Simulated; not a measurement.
C3H5BO: molecular dynamics (part 1 of 2)

The run: molecular dynamics of C3H5BO, SMILES BC1OC1=C. Method and program: RKS revPBE-d4/def2-SVP.

The geometry comes from this level: PBE0-D4/def2-TZVP. Figures and captions count atoms from 1; the log counts them from 0 in places.

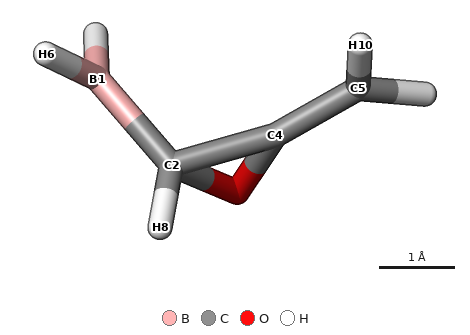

Fig. 1: The structure as given in the input (stick view, seen at a tilt; atoms are numbered from 1 in the order of the input). Bond lengths as drawn: B–C 1.53 Å, B–H 1.19 to 1.20 Å, C–C 1.31 to 1.46 Å, C–H 1.08 to 1.09 Å and C–O 1.32 to 1.50 Å.

## Input file
```yaml
crystal:
  periodic: [false, false, false]
  atoms:
    - {symbol: B, position_ang: [-1.463625, -0.877779, -0.285318]}
    - {symbol: C, position_ang: [-0.012995, -0.973285, 0.195477]}
    - {symbol: O, position_ang: [1.069127, -0.774226, -0.817247]}
    - {symbol: C, position_ang: [0.752437, 0.243901, -0.032488]}
    - {symbol: C, position_ang: [1.062944, 1.499496, 0.204722]}
    - {symbol: H, position_ang: [-2.345405, -1.005035, 0.511222]}
    - {symbol: H, position_ang: [-1.691383, -0.614042, -1.425101]}
    - {symbol: H, position_ang: [0.321490, -1.583859, 1.030323]}
    - {symbol: H, position_ang: [1.859284, 1.983572, -0.345275]}
    - {symbol: H, position_ang: [0.531225, 2.050055, 0.966685]}
basis:
  gaussian: {orbitals: def2-SVP}
hamiltonian: {xc: {name: revPBE}, dispersion: d4}
md: {timestep: 1 fs, n_steps: 50, ensemble: nvt_nose_hoover, temperature: 1500, initial_velocities: maxwell_boltzmann, seed: 845}
```

Run on 2 threads of Arm Neoverse V2, 23 GiB of memory available, shared host.

Run as:
```bash
dft run in.yaml --threads 2 --pin off --events-out ev --progress --plain --max-ram 4352MiB
```

## The program's output
```
Functional definition: revPBE
  name "revPBE"
  cite "Zhang & Yang, Phys. Rev. Lett. 80, 890 (1998) doi:10.1103/PhysRevLett.80.890"
  cite "Perdew, Burke & Ernzerhof, Phys. Rev. Lett. 77, 3865 (1996) doi:10.1103/PhysRevLett.77.3865"
  parameter kappa = 1.245
  parameter beta = 0.06672455060314922
  exchange = pbe_x(kappa = kappa, mu = beta*pi^2/3)
  correlation = pbe_c(beta = beta)
1061 factors; their error is unknown
mean field evaluation 1: about -5900.4722 eV, gradient 4.9e1 eV
mean field evaluation 2: about -5894.4989 eV, gradient 6.3e1 eV
mean field evaluation 4: about -5906.8618 eV, gradient 7.0e0 eV
mean field evaluation 8: about -5906.9780 eV, gradient 1.4e-1 eV
mean field evaluation 16: about -5906.9269 eV, gradient 2.9e-4 eV
mean field -5906.92693799 eV, -217.0755611121 hartree, gradient 1.6e-5 eV, S^2 0.000000; 0 other end points of the search recorded, 0 dependent functions left out
the calculation of the forces begins
reference -5906.92698005 eV, -217.0755626579 hartree; 18, 18 occupied and 77, 77 virtual orbitals, 1061 factors
md step     0: t =     0.00 fs  T =  1500.0 K  F+E_penalty+E_count = -5907.51670014 eV  E_kin = 1.551120 eV  conserved = -5905.96558015 eV  (29 SCF iters)
these checks for a lower state are left out or cut short: starts, cluster_reference, orbital_swaps, neighbouring_geometries, increment
1061 factors; their error is unknown
mean field -5906.87401033 eV, -217.0736160565 hartree, gradient 9.7e-6 eV, S^2 0.000000; 0 other end points of the search recorded, 0 dependent functions left out
the calculation of the forces begins
reference -5906.87405221 eV, -217.0736175956 hartree; 18, 18 occupied and 77, 77 virtual orbitals, 1061 factors
md step     1: t =     1.00 fs  T =  1451.0 K  F+E_penalty+E_count = -5907.46171651 eV  E_kin = 1.500454 eV  conserved = -5905.96126332 eV  (32 SCF iters, 5 dispersion substeps)
[... from here on the SCF iterations and repeated set-up lines of each step are left out, up to the last step ...]
md step     2: t =     2.00 fs  T =  1320.7 K  F+E_penalty+E_count = -5907.32118316 eV  E_kin = 1.365703 eV  conserved = -5905.95549380 eV  (32 SCF iters, 5 dispersion substeps)
md step     3: t =     3.00 fs  T =  1180.6 K  F+E_penalty+E_count = -5907.17655416 eV  E_kin = 1.220829 eV  conserved = -5905.95578045 eV  (32 SCF iters, 5 dispersion substeps)
md step     4: t =     4.00 fs  T =  1039.3 K  F+E_penalty+E_count = -5907.03227671 eV  E_kin = 1.074669 eV  conserved = -5905.95774852 eV  (32 SCF iters, 5 dispersion substeps)
md step     5: t =     5.00 fs  T =   878.6 K  F+E_penalty+E_count = -5906.86473445 eV  E_kin = 0.908572 eV  conserved = -5905.95643826 eV  (32 SCF iters, 5 dispersion substeps)
md step     6: t =     6.00 fs  T =   711.8 K  F+E_penalty+E_count = -5906.68963093 eV  E_kin = 0.736021 eV  conserved = -5905.95406426 eV  (32 SCF iters, 5 dispersion substeps)
md step     7: t =     7.00 fs  T =   567.4 K  F+E_penalty+E_count = -5906.53922004 eV  E_kin = 0.586769 eV  conserved = -5905.95311835 eV  (33 SCF iters, 5 dispersion substeps)
md step     8: t =     8.00 fs  T =   460.7 K  F+E_penalty+E_count = -5906.42830326 eV  E_kin = 0.476413 eV  conserved = -5905.95279455 eV  (34 SCF iters, 5 dispersion substeps)
md step     9: t =     9.00 fs  T =   400.3 K  F+E_penalty+E_count = -5906.36407407 eV  E_kin = 0.413906 eV  conserved = -5905.95133258 eV  (34 SCF iters, 5 dispersion substeps)
md step    10: t =    10.00 fs  T =   406.8 K  F+E_penalty+E_count = -5906.36929294 eV  E_kin = 0.420652 eV  conserved = -5905.95011148 eV  (34 SCF iters, 5 dispersion substeps)
md step    11: t =    11.00 fs  T =   493.6 K  F+E_penalty+E_count = -5906.46102851 eV  E_kin = 0.510472 eV  conserved = -5905.95243793 eV  (35 SCF iters, 5 dispersion substeps)
md step    12: t =    12.00 fs  T =   627.2 K  F+E_penalty+E_count = -5906.60391578 eV  E_kin = 0.648526 eV  conserved = -5905.95785998 eV  (33 SCF iters, 5 dispersion substeps)
md step    13: t =    13.00 fs  T =   734.6 K  F+E_penalty+E_count = -5906.71798499 eV  E_kin = 0.759671 eV  conserved = -5905.96158289 eV  (32 SCF iters, 5 dispersion substeps)
md step    14: t =    14.00 fs  T =   770.3 K  F+E_penalty+E_count = -5906.75106986 eV  E_kin = 0.796557 eV  conserved = -5905.95874344 eV  (32 SCF iters, 5 dispersion substeps)
md step    15: t =    15.00 fs  T =   769.4 K  F+E_penalty+E_count = -5906.74339910 eV  E_kin = 0.795665 eV  conserved = -5905.95302806 eV  (32 SCF iters, 5 dispersion substeps)
md step    16: t =    16.00 fs  T =   799.9 K  F+E_penalty+E_count = -5906.77359014 eV  E_kin = 0.827113 eV  conserved = -5905.95293559 eV  (33 SCF iters, 5 dispersion substeps)
md step    17: t =    17.00 fs  T =   868.4 K  F+E_penalty+E_count = -5906.84699440 eV  E_kin = 0.897991 eV  conserved = -5905.95678223 eV  (30 SCF iters, 5 dispersion substeps)
md step    18: t =    18.00 fs  T =   928.3 K  F+E_penalty+E_count = -5906.90976795 eV  E_kin = 0.959966 eV  conserved = -5905.95908319 eV  (32 SCF iters, 5 dispersion substeps)
md step    19: t =    19.00 fs  T =   942.4 K  F+E_penalty+E_count = -5906.92279625 eV  E_kin = 0.974556 eV  conserved = -5905.95916192 eV  (32 SCF iters, 5 dispersion substeps)
md step    20: t =    20.00 fs  T =   906.7 K  F+E_penalty+E_count = -5906.88192929 eV  E_kin = 0.937558 eV  conserved = -5905.95698984 eV  (32 SCF iters, 5 dispersion substeps)
md step    21: t =    21.00 fs  T =   852.6 K  F+E_penalty+E_count = -5906.82029335 eV  E_kin = 0.881626 eV  conserved = -5905.95297434 eV  (32 SCF iters, 5 dispersion substeps)
md step    22: t =    22.00 fs  T =   834.3 K  F+E_penalty+E_count = -5906.79731855 eV  E_kin = 0.862746 eV  conserved = -5905.95057793 eV  (32 SCF iters, 5 dispersion substeps)
md step    23: t =    23.00 fs  T =   881.8 K  F+E_penalty+E_count = -5906.84724961 eV  E_kin = 0.911860 eV  conserved = -5905.95320466 eV  (31 SCF iters, 5 dispersion substeps)
md step    24: t =    24.00 fs  T =   958.5 K  F+E_penalty+E_count = -5906.93063265 eV  E_kin = 0.991168 eV  conserved = -5905.95930246 eV  (32 SCF iters, 5 dispersion substeps)
md step    25: t =    25.00 fs  T =   983.1 K  F+E_penalty+E_count = -5906.95796089 eV  E_kin = 1.016644 eV  conserved = -5905.96336692 eV  (32 SCF iters, 5 dispersion substeps)
md step    26: t =    26.00 fs  T =   904.4 K  F+E_penalty+E_count = -5906.87232606 eV  E_kin = 0.935205 eV  conserved = -5905.96139382 eV  (32 SCF iters, 5 dispersion substeps)
md step    27: t =    27.00 fs  T =   759.4 K  F+E_penalty+E_count = -5906.71224897 eV  E_kin = 0.785318 eV  conserved = -5905.95323691 eV  (32 SCF iters, 5 dispersion substeps)
md step    28: t =    28.00 fs  T =   661.8 K  F+E_penalty+E_count = -5906.60351172 eV  E_kin = 0.684396 eV  conserved = -5905.94723486 eV  (32 SCF iters, 5 dispersion substeps)
md step    29: t =    29.00 fs  T =   684.6 K  F+E_penalty+E_count = -5906.63072675 eV  E_kin = 0.707957 eV  conserved = -5905.95268901 eV  (31 SCF iters, 5 dispersion substeps)
md step    30: t =    30.00 fs  T =   761.3 K  F+E_penalty+E_count = -5906.71677555 eV  E_kin = 0.787252 eV  conserved = -5905.96146112 eV  (31 SCF iters, 5 dispersion substeps)
md step    31: t =    31.00 fs  T =   777.2 K  F+E_penalty+E_count = -5906.73178613 eV  E_kin = 0.803684 eV  conserved = -5905.96227273 eV  (31 SCF iters, 5 dispersion substeps)
md step    32: t =    32.00 fs  T =   711.1 K  F+E_penalty+E_count = -5906.65527298 eV  E_kin = 0.735368 eV  conserved = -5905.95631518 eV  (31 SCF iters, 5 dispersion substeps)
md step    33: t =    33.00 fs  T =   633.9 K  F+E_penalty+E_count = -5906.56870142 eV  E_kin = 0.655535 eV  conserved = -5905.95167961 eV  (31 SCF iters, 7 dispersion substeps)
md step    34: t =    34.00 fs  T =   608.5 K  F+E_penalty+E_count = -5906.54072337 eV  E_kin = 0.629223 eV  conserved = -5905.95203599 eV  (32 SCF iters, 7 dispersion substeps)
md step    35: t =    35.00 fs  T =   636.6 K  F+E_penalty+E_count = -5906.56959360 eV  E_kin = 0.658327 eV  conserved = -5905.95391161 eV  (31 SCF iters, 7 dispersion substeps)
md step    36: t =    36.00 fs  T =   692.2 K  F+E_penalty+E_count = -5906.62615115 eV  E_kin = 0.715788 eV  conserved = -5905.95534555 eV  (31 SCF iters, 7 dispersion substeps)
md step    37: t =    37.00 fs  T =   750.0 K  F+E_penalty+E_count = -5906.68529813 eV  E_kin = 0.775592 eV  conserved = -5905.95731262 eV  (31 SCF iters, 7 dispersion substeps)
md step    38: t =    38.00 fs  T =   780.1 K  F+E_penalty+E_count = -5906.71589934 eV  E_kin = 0.806648 eV  conserved = -5905.95972914 eV  (34 SCF iters, 7 dispersion substeps)
md step    39: t =    39.00 fs  T =   752.8 K  F+E_penalty+E_count = -5906.68513070 eV  E_kin = 0.778504 eV  conserved = -5905.96006675 eV  (33 SCF iters, 7 dispersion substeps)
md step    40: t =    40.00 fs  T =   675.2 K  F+E_penalty+E_count = -5906.59741885 eV  E_kin = 0.698198 eV  conserved = -5905.95550232 eV  (34 SCF iters, 7 dispersion substeps)
md step    41: t =    41.00 fs  T =   611.2 K  F+E_penalty+E_count = -5906.52435968 eV  E_kin = 0.631988 eV  conserved = -5905.95129366 eV  (34 SCF iters, 7 dispersion substeps)
md step    42: t =    42.00 fs  T =   612.5 K  F+E_penalty+E_count = -5906.52592002 eV  E_kin = 0.633346 eV  conserved = -5905.95409020 eV  (34 SCF iters, 7 dispersion substeps)
md step    43: t =    43.00 fs  T =   653.5 K  F+E_penalty+E_count = -5906.56824121 eV  E_kin = 0.675817 eV  conserved = -5905.95671128 eV  (34 SCF iters, 7 dispersion substeps)
md step    44: t =    44.00 fs  T =   692.2 K  F+E_penalty+E_count = -5906.60573570 eV  E_kin = 0.715790 eV  conserved = -5905.95726534 eV  (34 SCF iters, 7 dispersion substeps)
md step    45: t =    45.00 fs  T =   703.0 K  F+E_penalty+E_count = -5906.61525917 eV  E_kin = 0.726949 eV  conserved = -5905.95886224 eV  (34 SCF iters, 7 dispersion substeps)
md step    46: t =    46.00 fs  T =   662.4 K  F+E_penalty+E_count = -5906.56908678 eV  E_kin = 0.685000 eV  conserved = -5905.95788585 eV  (35 SCF iters, 7 dispersion substeps)
md step    47: t =    47.00 fs  T =   582.9 K  F+E_penalty+E_count = -5906.47936038 eV  E_kin = 0.602745 eV  conserved = -5905.95345776 eV  (35 SCF iters, 7 dispersion substeps)
md step    48: t =    48.00 fs  T =   521.3 K  F+E_penalty+E_count = -5906.40901929 eV  E_kin = 0.539086 eV  conserved = -5905.94955165 eV  (34 SCF iters, 7 dispersion substeps)
md step    49: t =    49.00 fs  T =   531.2 K  F+E_penalty+E_count = -5906.41633232 eV  E_kin = 0.549334 eV  conserved = -5905.94934246 eV  (35 SCF iters, 7 dispersion substeps)
these checks for a lower state are left out or cut short: starts, cluster_reference, orbital_swaps, neighbouring_geometries, increment
1061 factors; their error is unknown
mean field -5905.93993122 eV, -217.0392892824 hartree, gradient 1.3e-5 eV, S^2 0.000000; 0 other end points of the search recorded, 0 dependent functions left out
the calculation of the forces begins
reference -5905.93997443 eV, -217.0392908705 hartree; 18, 18 occupied and 77, 77 virtual orbitals, 1061 factors
1061 factors; their error is unknown
mean field evaluation 416: about -5866.1538 eV, gradient 9.2e1 eV
mean field -5905.93993122 eV, -217.0392892824 hartree, gradient 2.0e-5 eV, S^2 0.000000; 1 other end points of the search recorded, 0 dependent functions left out
the calculation of the forces begins
reference -5905.93997443 eV, -217.0392908705 hartree; 18, 18 occupied and 77, 77 virtual orbitals, 1061 factors
md step    50: t =    50.00 fs  T =   617.7 K  F+E_penalty+E_count = -5906.50643625 eV  E_kin = 0.638720 eV  conserved = -5905.95312251 eV  (32 SCF iters, 7 dispersion substeps)
```

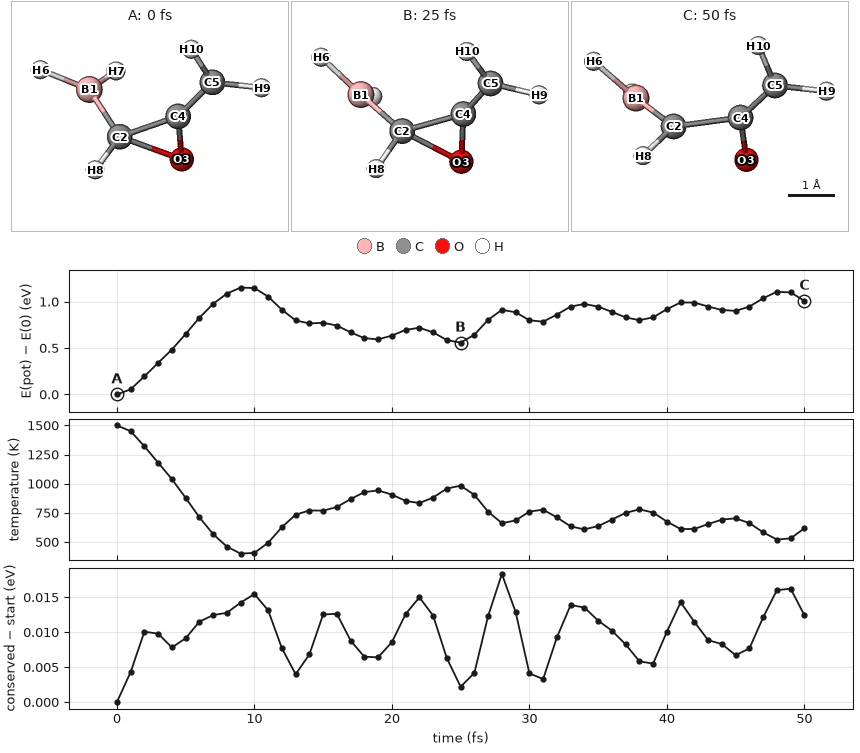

Fig. 2: Frames of the molecular dynamics (ball-and-stick, seen at a tilt) above the curves, on which the letters mark them. The trajectory kept here has 51 frames over 50 fs. The temperature starts at 1500 K, ranges from 400 to 1500 K and averages 691 K over the second half. The potential energy ends 1.010 eV above its first value. The conserved quantity stays within 0.018 eV. After an unweighted best fit of the last frame on the first, the root-mean-square displacement is 0.38 Å, and H7 has moved furthest (0.89 Å).

```
Total energy: -5906.50647946 eV, -217.0601095464 hartree
Atom 0 at    -1.603267    -1.162643    -0.319477 Å, force    -1.445270     1.495963     1.833805 eV/Å
Atom 1 at    -0.221880    -0.822149     0.261397 Å, force     1.524725     0.094763    -0.044637 eV/Å
Atom 2 at     1.157394    -0.698867    -0.896866 Å, force    -0.395238    -1.214080     0.476566 eV/Å
Atom 3 at     0.831208     0.261231    -0.087823 Å, force    -1.180916     1.495211     1.297739 eV/Å
Atom 4 at     1.251055     1.518757     0.288232 Å, force    -0.348086     0.142094    -0.409729 eV/Å
Atom 5 at    -2.542014    -0.847529     0.571089 Å, force     1.310307    -0.563501    -0.748650 eV/Å
Atom 6 at    -2.178050    -1.524136    -1.303829 Å, force     0.585887    -0.274698    -0.670284 eV/Å
Atom 7 at    -0.000993    -1.421459     1.244477 Å, force     0.160444     0.743061    -1.505330 eV/Å
Atom 8 at     2.106200     2.022616    -0.254964 Å, force    -0.573851    -0.718077     0.364738 eV/Å
Atom 9 at     0.695552     2.223155     0.989929 Å, force     0.361996    -1.200735    -0.594220 eV/Å
Dipole moment:    -0.275685    -0.110453     0.230115 e Å
```

## Trajectory as extended XYZ (Å, eV, eV/Å), 20 of the 51 frames kept, from step=0 to step=50
```
10
Properties=species:S:1:pos:R:3:forces:R:3 step=0 time_fs=0.0 energy=-5907.51670 temperature=1500.0
B    -1.4636   -0.8778   -0.2853    0.0974  -0.0312   0.0604
C    -0.0130   -0.9733    0.1955   -0.4894  -0.3394   0.0898
O     1.0691   -0.7742   -0.8172    0.5633  -0.4441  -0.8019
C     0.7524    0.2439   -0.0325   -0.1257  -0.2927  -0.0417
C     1.0629    1.4995    0.2047    0.1364   0.7590   0.1739
H    -2.3454   -1.0050    0.5112   -0.3910  -0.0438   0.3325
H    -1.6914   -0.6140   -1.4251   -0.1128   0.1266  -0.4970
H     0.3215   -1.5839    1.0303    0.1589  -0.3651   0.5483
H     1.8593    1.9836   -0.3453    0.4699   0.2816  -0.3027
H     0.5312    2.0501    0.9667   -0.3070   0.3490   0.4383
10
Properties=species:S:1:pos:R:3:forces:R:3 step=3 time_fs=3.0 energy=-5907.17655 temperature=1180.6
B    -1.4912   -0.8938   -0.3104    2.0159   0.1285  -1.3966
C     0.0017   -0.9952    0.1941   -0.5461   0.5876   0.7791
O     1.0493   -0.8062   -0.8257    0.8268   0.7679   0.4043
C     0.7497    0.2818   -0.0436   -0.0956  -2.0274  -0.9875
C     1.1027    1.5304    0.2365   -0.3576   0.0419  -0.2718
H    -2.1623   -0.9806    0.6139   -1.8356  -0.0292   1.1220
H    -1.7674   -0.6751   -1.5296    0.1364  -0.2155   1.2063
H     0.3134   -1.4733    1.2007   -0.2603   0.1475  -1.3876
H     1.8567    2.0940   -0.3311    0.0475  -0.0423   0.1428
H     0.4288    1.9869    0.9563    0.0686   0.6410   0.3889
10
Properties=species:S:1:pos:R:3:forces:R:3 step=5 time_fs=5.0 energy=-5906.86473 temperature=878.6
B    -1.5013   -0.9039   -0.3325    1.3040  -0.1055   0.8636
C     0.0092   -1.0079    0.1959   -0.9265   1.3970   0.5771
O     1.0385   -0.8257   -0.8306    1.1112   1.2818   0.8037
C     0.7474    0.2998   -0.0545    0.0730  -2.1709  -1.1438
C     1.1280    1.5513    0.2567   -1.4243  -0.1245   0.0150
H    -2.1217   -0.9662    0.7310   -0.8591   0.1552  -0.7213
H    -1.8129   -0.7244   -1.5511    0.1612  -0.1910   1.2840
H     0.2982   -1.3957    1.2600   -0.1957  -0.0985  -1.7209
H     1.8608    2.1681   -0.3181   -0.3085  -0.4028   0.4592
H     0.3603    1.9755    0.9707    1.0647   0.2593  -0.4166
```

The run behind this (10 atoms in its input) took 61 s of wall time on 2 threads of Arm Neoverse V2. The machine was shared with other jobs. The program was a development build.
